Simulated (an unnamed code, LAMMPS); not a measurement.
## Liquid Li2CO3 at 1100 K (114 atoms): a short ab initio trajectory

How do the atoms of liquid Li2CO3 at 1100 K (114 atoms) move, and what local order do they keep?

Method: Kohn-Sham DFT, r2SCAN, PAW (set soft_2), plane waves, in the unnamed code.

**1. The starting structure**

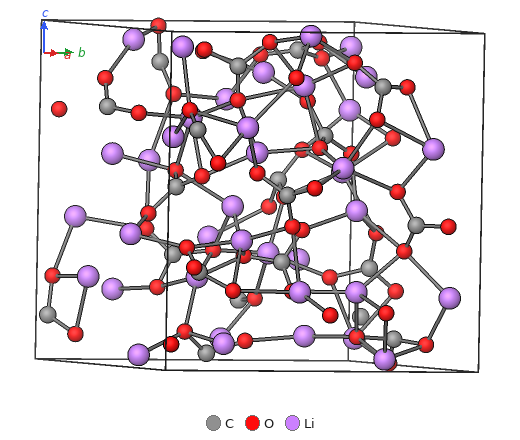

The starting structure, seen slightly off an axis (carbon grey, oxygen red, lithium purple). Bonds to atoms that aren't drawn are left out. Some periodic images of atoms are drawn too.

The cell holds 114 atoms: 19 C, 57 O and 38 Li. Its edges and angles: a = 10.916 Å, b = 10.916 Å, c = 10.916 Å, α = 90.0°, β = 90.0°, γ = 90.0°. 38 Li+, 19 CO3 2- placed at random, at 1.79 g/cm³; overlaps pushed apart, then 10 ps at 1500 K with harmonic planar carbonate ions with charges +1 on C and -1 on O; Joung-Cheatham ions (J. Phys. Chem. B 112, 9020 (2008)); charges of ions scaled by 0.8. Snapshot after 20 ps at 1100 K and fixed volume.

What the set-up can't give: The network of bonds at the start is that of the classical potential that made the cell. The Brillouin zone is sampled at Γ only, in a cell whose shortest periodic width is 11 Å.

**2. Single point at the start**

The forces at the start show how far the geometry lies from a minimum of this functional.

Input file input.yaml:

```yaml
crystal:
  lattice:
    - [10.9164, 0.0, 0.0]
    - [0.0, 10.9164, 0.0]
    - [0.0, 0.0, 10.9164]
  atoms:
    - { symbol: C, position: [0.89497, 0.72218, 0.837] }
    - { symbol: O, position: [0.95071, 0.68244, 0.74195] }
    - { symbol: O, position: [0.85196, 0.81765, 0.83497] }
    - { symbol: O, position: [0.83931, 0.65342, 0.90593] }
    [... 104 atom lines left out ...]
    - { symbol: Li, position: [0.02514, 0.53591, 0.36362] }
    - { symbol: Li, position: [0.69274, 0.36421, 0.37445] }
    - { symbol: Li, position: [0.36018, 0.81988, 0.56853] }
    - { symbol: Li, position: [0.60477, 0.34859, 0.06734] }
    - { symbol: Li, position: [0.10186, 0.30972, 0.59143] }
    - { symbol: Li, position: [0.621, 0.4382, 0.6317] }
kpoints:
  mp_grid: { grid: [1, 1, 1] }
hamiltonian:
  xc: r2scan
scf:
  occupations: { method: fermi_dirac, width: 0.025 }
output:
  forces: true
  stress: true
```

Command:

```console
$ dft run input.yaml --threads 4 --pin off --max-ram 8192MiB --backend cpu --events-out ev --progress --plain --runs-dir out
```

It took 44 s on 4 threads of Arm Neoverse V1, shared host; peak memory 3.3 GiB.

Numbers from this run:

```
free energy            : -45028.9838 eV
free energy per atom   : -394.9911 eV/atom
SCF cycles             : 11
pressure               : 4.895 GPa
r.m.s. force component : 2.512 eV/Å
longest force          : 14.35 eV/Å
Fermi energy           : 3.376 eV
```

The r.m.s. force component of 2.5 eV/Å and the pressure of 4.9 GPa set the starting point.

Neighbours are counted within 2.58 Å (O-Li), 1.73 Å (O-C).

Length of the force by element and coordination:

```csv
element,coordination,atoms,mean length of the force (eV/Å),spread,least,most
C,all,19,5.25,2.45,1.70,9.41
Li,all,38,0.793,0.372,0.169,1.49
Li,2,2,0.503,0.064,0.439,0.567
Li,3,5,0.470,0.200,0.169,0.714
Li,4,14,0.862,0.354,0.410,1.49
Li,5,17,0.866,0.380,0.213,1.42
O,all,57,4.25,2.85,0.958,14.3
O,2,2,4.21,1.53,2.67,5.74
O,3,15,4.23,3.21,1.02,14.3
O,4,32,4.14,2.79,0.958,12.1
O,5,8,4.75,2.53,1.59,10.2
```

**3. Dynamics started at 1100 K**

Without a thermostat the total energy must stay constant, which tests forces and time step. The time step is 1.0 fs.

input.yaml, as its differences from that of step 2:

```diff
@@ -16 +16,8 @@
   stress: true
+md:
+  timestep: 1.0
+  n_steps: 100
+  ensemble: nve
+  temperature: 1100
+  initial_velocities: maxwell_boltzmann
+  seed: 83
```

It took 45 min on 4 threads; peak memory 3.3 GiB.

The program notes that the SCF threshold is loose for the stress and it switched symmetry off.

Rows from the run:

```csv
time (fs),T (K),potential (meV/atom),conserved (meV/atom)
0.0,1100,0.0,0.00
7.0,1667,-73.3,-0.61
13.0,1368,-34.6,-0.33
20.0,1245,-18.8,-0.17
27.0,1764,-85.9,-0.81
33.0,1529,-55.4,-0.40
40.0,1398,-38.5,-0.33
47.0,1345,-31.7,-0.37
53.0,1401,-39.0,-0.40
60.0,1378,-35.9,-0.37
67.0,1591,-63.4,-0.44
73.0,1505,-52.3,-0.41
80.0,1212,-14.5,-0.20
87.0,1685,-75.6,-0.65
93.0,1344,-31.6,-0.30
100.0,1447,-45.1,-0.59
```

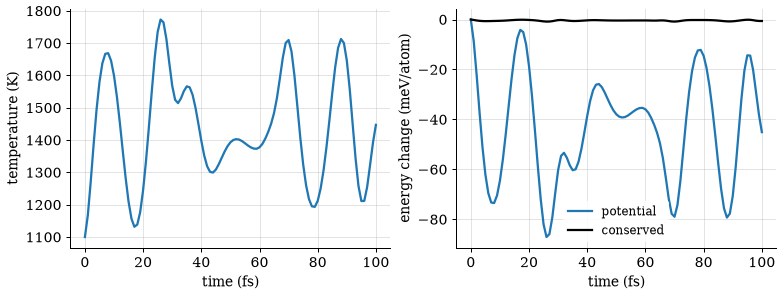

Temperature and energies against time.

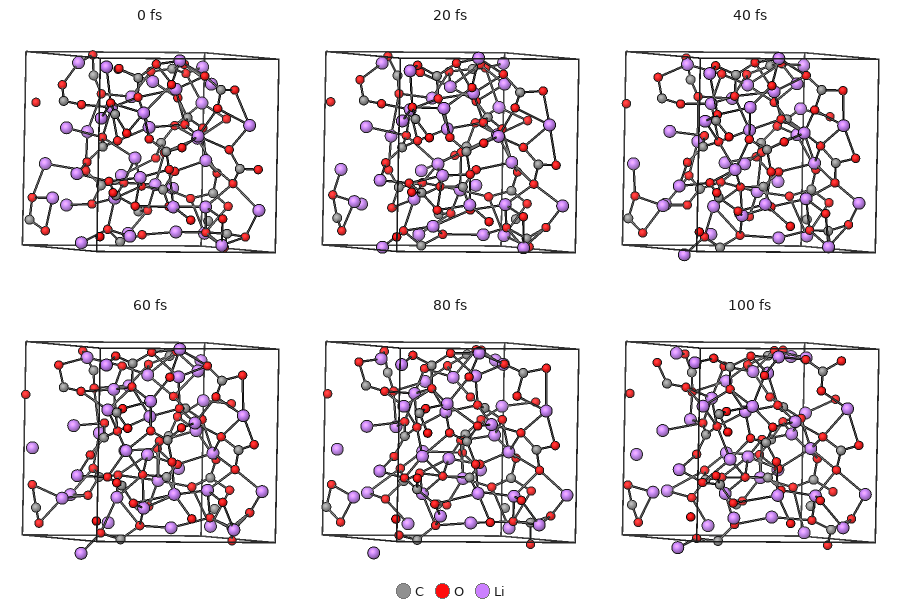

6 frames of the run. Bonds to atoms that aren't drawn are left out.

Mean square displacement from the first frame to the last: C 0.23 Å², O 0.55 Å², Li 0.56 Å².

Table of mean square displacement by time lag:

```csv
time lag (fs),C (Å²),Li (Å²),O (Å²)
1.0,3.8e-4,4.1e-4,2.3e-4
3.0,0.00336,0.00370,0.00207
7.0,0.0165,0.0199,0.0106
9.0,0.0250,0.0325,0.0167
13.0,0.0415,0.0655,0.0309
15.0,0.0480,0.0854,0.0383
17.0,0.0526,0.107,0.0456
21.0,0.0568,0.155,0.0596
23.0,0.0569,0.180,0.0666
27.0,0.0557,0.232,0.0812
29.0,0.0551,0.258,0.0892
33.0,0.0547,0.308,0.107
35.0,0.0552,0.331,0.118
37.0,0.0563,0.354,0.129
41.0,0.0619,0.393,0.153
43.0,0.0671,0.411,0.166
47.0,0.0830,0.440,0.192
50.0,0.0989,0.457,0.211
```

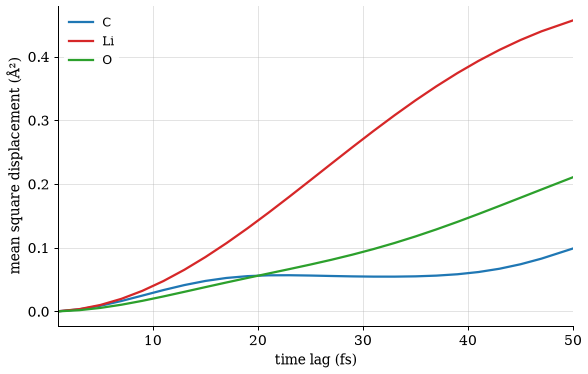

Mean square displacement, plotted against time lag.

Over the second half of 100 fs the temperature averages 1431 K with swings of 151 K r.m.s. The conserved energy stays within 0.83 meV/atom. From first frame to last Li has the largest mean square displacement, 0.56 Å² at the end; the farthest move is 1.54 Å. The mean temperature of 1431 K lies well off the 1100 K of the input: without a thermostat, the energy that the start releases heats the cell. The count of bonds goes from 217 in the first frame to 207 in the last, by one set of cutoffs: 40 pairs passed out of them and 30 came within. The run spans 0.10 ps, too short for its means to be equilibrium values.

**4. Structure statistics late in the run**

The g(r) is a mean over the second half; what follows it is taken at the last frame.

Bonds before and after, by the cutoffs listed below:

```csv
pair,bonds before,bonds after,mean before (Å),mean after (Å),spread before (Å),spread after (Å)
O-Li,160,150,2.154,2.075,0.195,0.250
O-C,57,57,1.265,1.284,0.051,0.048
```

Density 1.79 g/cm³, 11.41 Å³ an atom.

Mean of 14 frames. Pair distribution functions g(r), in bins of 0.2 Å:

```csv
r (Å),total,O-O,O-Li,O-C,Li-Li,Li-C,C-C
1.10,0.08,0.00,0.00,0.47,0.00,0.00,0.00
1.30,2.47,0.00,0.00,14.85,0.00,0.00,0.00
1.50,0.16,0.00,0.03,0.90,0.00,0.00,0.00
1.70,0.40,0.00,1.21,0.00,0.00,0.00,0.00
1.90,1.00,0.01,2.96,0.00,0.00,0.04,0.00
2.10,1.18,1.37,2.37,0.00,0.06,0.36,0.00
2.30,1.14,2.09,1.25,0.00,0.37,1.43,0.00
2.50,0.63,0.26,0.82,0.01,0.85,1.80,0.00
2.70,0.74,0.47,0.56,0.06,1.24,2.56,0.05
2.90,1.00,1.10,0.66,0.23,1.33,2.81,0.12
3.10,1.04,1.20,0.81,0.59,1.37,1.95,0.17
3.30,0.95,1.21,0.81,0.83,1.22,0.82,0.22
3.50,1.08,1.04,1.03,1.27,1.25,0.86,0.87
3.70,1.07,1.15,1.21,1.20,0.89,0.49,0.86
3.90,1.06,1.01,1.16,1.59,0.77,0.46,0.85
4.10,1.08,0.85,1.10,1.76,0.98,0.65,1.26
4.30,1.04,0.89,1.03,1.25,1.04,0.73,2.20
4.50,0.96,0.97,0.91,1.11,0.81,0.72,2.01
4.70,0.97,1.00,0.96,1.04,0.83,0.81,1.75
4.90,1.01,1.21,0.92,0.86,1.06,0.85,1.66
5.10,1.06,1.23,0.90,0.95,1.14,1.12,1.57
5.30,0.98,0.99,0.91,0.90,1.08,1.13,1.12
```

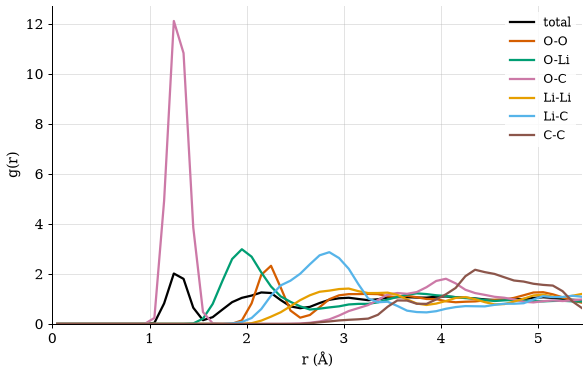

Pair distribution functions, lightly smoothed.

Bonds by pair of elements; cutoffs follow the first minimum of g(r), held within bounds set by covalent radii, and pairs that aren't listed don't count as bonded:

```csv
pair A-B,cutoff (Å),bonds,mean length (Å),spread (Å),shortest (Å),B about A,A about B
O-Li,2.58,150,2.08,0.25,1.60,2.63,3.95
O-C,1.73,57,1.28,0.048,1.20,1,3
```

How many atoms have how many bonded neighbours:

```csv
element,mean,2,3,4,5,6
C,3,0,19,0,0,0
Li,3.95,2,6,23,6,1
O,3.63,3,21,27,6,0
```

Bond angles (no mean is given where the spread exceeds 20°):

```csv
angle,count,mean (°),spread (°)
O-Li-O,233,-,-
C-O-Li,150,-,-
Li-O-Li,138,-,-
O-C-O,57,119,5.4
```

Bond length by coordination (bonds to H left out):

```csv
element,coordination,atoms,mean bond length (Å)
Li,2,2,2.12
Li,3,6,1.99
Li,4,23,2.07
Li,5,6,2.12
Li,6,1,2.14
O,2,3,1.57
O,3,21,1.79
O,4,27,1.87
O,5,6,2.00
```

For some of the pairs, g(r) has its first main peak near 2.2 Å (O-O), 1.9 Å (O-Li), 1.3 Å (O-C) and 2.8 Å (Li-C). By these cutoffs all C atoms have 3, 61 % of Li atoms have 4 and 47 % of O atoms have 4 bonded neighbours.

**5. Single point at the last frame**

The last frame is solved again with fuller output, to read the electronic structure of a thermally displaced geometry.

Input file input.yaml:

```yaml
crystal:
  lattice:
    - [10.9164, 0.0, 0.0]
    - [0.0, 10.9164, 0.0]
    - [0.0, 0.0, 10.9164]
  atoms:
    - { symbol: C, position: [0.87907, 0.73838, 0.8798] }
    - { symbol: O, position: [0.94501, 0.70504, 0.78136] }
    - { symbol: O, position: [0.91381, 0.82726, 0.93603] }
    - { symbol: O, position: [0.81241, 0.66951, 0.93875] }
    [... 104 atom lines left out ...]
    - { symbol: Li, position: [0.05393, 0.55105, 0.42884] }
    - { symbol: Li, position: [0.64759, 0.32568, 0.41504] }
    - { symbol: Li, position: [0.41669, 0.7635, 0.54089] }
    - { symbol: Li, position: [0.62434, 0.36188, 0.11022] }
    - { symbol: Li, position: [0.1413, 0.30962, 0.60299] }
    - { symbol: Li, position: [0.61433, 0.41985, 0.66011] }
kpoints:
  mp_grid: { grid: [1, 1, 1] }
hamiltonian:
  xc: r2scan
scf:
  occupations: { method: fermi_dirac, width: 0.025 }
output:
  forces: true
  stress: true
  populations: true
  dos:
    method: { smearing: { sigma: 0.15 } }
    de: 0.1
    projected: { site_lists: { C: [C], Li: [Li], O: [O] } }
  eigenvalues: true
  write_density: true
  write_potential: true
  volumetric_format: npy
```

Run time: 57 s. Hardware: 4 threads; peak memory 3.3 GiB; 3.7 min of CPU time.

The program notes that the exchange-correlation potential is rough where the density is thin.

Numbers from this run:

- free energy: -45034.1213 eV
- free energy per atom: -395.0362 eV/atom
- SCF cycles: 11
- pressure: 2.933 GPa
- r.m.s. force component: 1.74 eV/Å
- longest force: 8.453 eV/Å
- Fermi energy: 3.189 eV
- gap (highest filled to lowest empty level): 2.359 eV
- spilling of the projection: 0.009799

Neighbours are counted within 2.58 Å (O-Li), 1.73 Å (O-C), the cutoffs taken from the dynamics.

Length of the force by element and coordination:

```csv
element,coordination,atoms,mean length of the force (eV/Å),spread,least,most
C,all,19,4.06,2.25,0.958,8.45
Li,all,38,1.14,0.688,0.371,3.16
Li,2,2,0.669,0.252,0.417,0.920
Li,3,6,0.976,0.355,0.476,1.56
Li,4,23,1.25,0.793,0.371,3.16
Li,5,6,0.852,0.150,0.647,1.13
Li,6,1,2.21,0,2.21,2.21
O,all,57,2.77,1.47,0.114,7.19
O,2,3,2.83,1.77,0.328,4.08
O,3,21,2.84,1.21,0.114,6.04
O,4,27,2.90,1.65,1.07,7.19
O,5,6,1.91,0.872,0.691,3.35
```

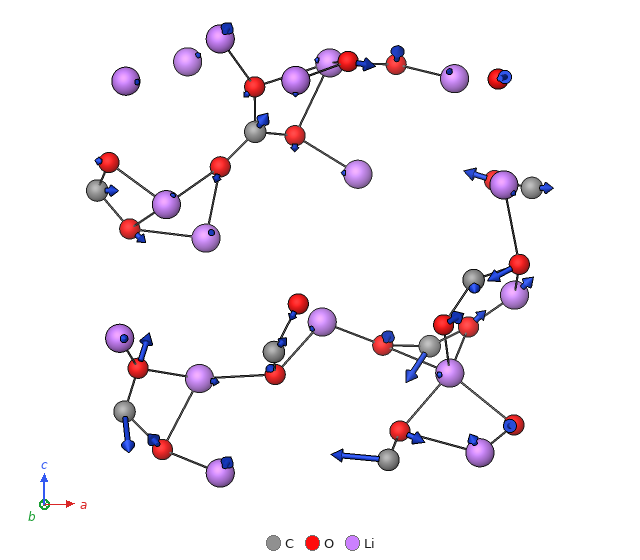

Forces as arrows; the longest in the cell is 8.45 eV/Å. Drawn is a slice 4 Å thick, seen along the normal of the ac plane. Bonds to atoms that aren't drawn are left out.

Löwdin charges by element and coordination (they lack the spilled electrons, 0.046 e an atom on average):

```csv
element,coordination,atoms,mean charge (e),spread,least,most
C,all,19,0.698,0.0289,0.634,0.740
Li,all,38,0.789,0.0169,0.763,0.827
Li,2,2,0.812,0.0116,0.801,0.824
Li,3,6,0.808,0.0151,0.785,0.827
Li,4,23,0.786,0.0133,0.763,0.810
Li,5,6,0.778,0.01,0.765,0.795
Li,6,1,0.770,0,0.770,0.770
O,all,57,-0.667,0.0576,-0.806,-0.557
O,2,3,-0.576,0.0137,-0.591,-0.557
O,3,21,-0.634,0.0488,-0.747,-0.564
O,4,27,-0.695,0.0443,-0.806,-0.613
O,5,6,-0.704,0.0371,-0.752,-0.651
```

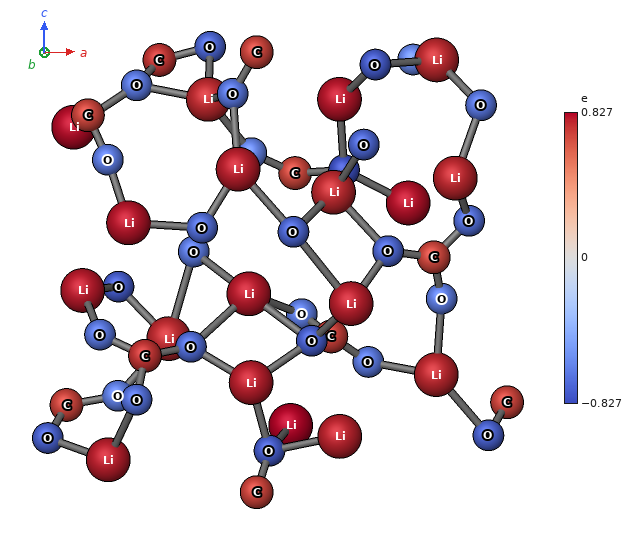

Atoms coloured by Löwdin charge. Drawn is a slice 4 Å thick, seen along the normal of the ac plane.

Density of states as counts of states in windows of 1 eV (from the Fermi level), total and the larger projections:

```csv
from (eV),to (eV),total,O p,C p,Li s,O s
-18,-12,0.0,0.0,0.0,0.0,0.0
-12,-11,2.5,1.4,0.0,0.1,0.6
-11,-10,16.9,9.7,0.3,0.8,4.2
-10,-9,23.1,13.7,1.5,0.8,5.1
-9,-8,55.3,35.9,11.1,1.1,6.1
-8,-7,43.5,28.0,10.2,0.6,4.1
-7,-6,10.7,6.8,2.9,0.1,0.8
-6,-5,8.6,8.0,0.0,0.3,0.0
-5,-4,51.4,48.8,0.3,1.4,0.2
-4,-3,68.3,65.9,0.2,0.9,0.3
-3,-2,44.5,43.4,0.1,0.3,0.1
-2,-1,17.1,16.7,0.0,0.1,0.0
-1,0,0.2,0.1,0.0,0.0,0.0
0,1,0.1,0.0,0.0,0.0,0.0
1,2,2.3,0.8,0.7,0.3,0.1
2,3,7.5,2.2,2.2,1.8,0.3
3,4,14.3,2.8,3.0,5.3,0.7
4,5,25.8,6.8,8.5,5.5,0.8
```

Between -26 and -18 eV lie 111 more states.

The stored curve holds about 453 of the 532 electrons; the rest, give or take the few that broadening carries across the Fermi level, lie in deeper levels below its range.

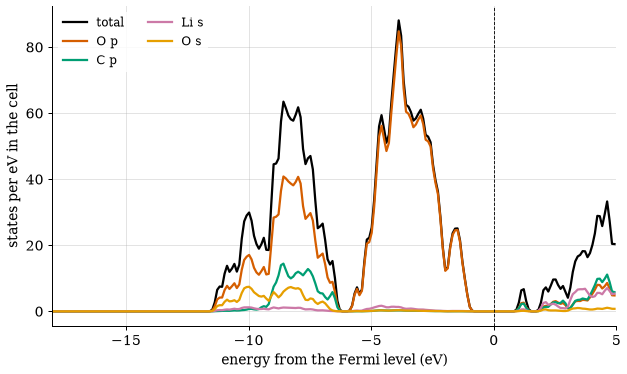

Total and projected density of states, with the broadening of the input.

The levels nearest the highest filled one (over half full), pooled over k-points and spins:

```csv
level less the highest filled one (eV),occupation
-0.484,2
-0.377,2
-0.333,2
-0.211,2
-0.199,2
0,2
2.36,0
3.26,0
3.55,0
3.75,0
4.02,0
4.37,0
```

Mean Löwdin charges: C +0.70, Li +0.79, O -0.67 e (they miss 0.98 % of the electrons, so they add up to more than the cell's charge).

**6. What came out**

```yaml
mean_temperature_second_half: 1431 K
temperature_swing_second_half: 151 K
mean_pressure_second_half: 1.229 GPa
slope_of_the_conserved_energy_against_time_by_least_squares: -0.1197 meV/atom/ps
free_energy_per_atom: -395.0362 eV/atom
pressure: 2.933 GPa
r_m_s_force_component: 1.74 eV/Å
spacing_of_highest_filled_and_lowest_empty_level: 2.359 eV
wall_time_of_the_3_dft_runs: 47 min
```

**Reading.** Over the second half of 100 fs the temperature averages 1431 K with swings of 151 K r.m.s. The conserved energy stays within 0.83 meV/atom. The mean temperature of 1431 K lies well off the 1100 K of the input: without a thermostat, the energy that the start releases heats the cell. The count of bonds goes from 217 in the first frame to 207 in the last, by one set of cutoffs: 40 pairs passed out of them and 30 came within. The run spans 0.10 ps, too short for its means to be equilibrium values. Counting bonds as in the table, all C atoms have 3, 61 % of Li atoms have 4 and 47 % of O atoms have 4 bonded neighbours. Between filled and empty levels lie 2.36 eV (at Γ alone); a semilocal functional tends to put such gaps too low. In a disordered cell it changes from sample to sample and from frame to frame.

**Limits.** The network of bonds at the start is that of the classical potential that made the cell; in DFT 40 of its 217 bonded pairs passed out of the cutoffs and 30 came within them. The stress is far from hydrostatic: its diagonal is 2.0, 1.8, 5.0 GPa, compression counted positive. The pressure of 2.9 GPa is that of one thermal frame at a volume set beforehand, without the kinetic term.

[Logs are printed without paths, hosts, clocks, repeated set-up lines and the standing remarks that a program may print on its own settings, such as how far it seeks lower states.]

[Hosts, paths, dates, database ids (printed as entryN), source tags and the programs' standing remarks are cut or masked in the printed files.]
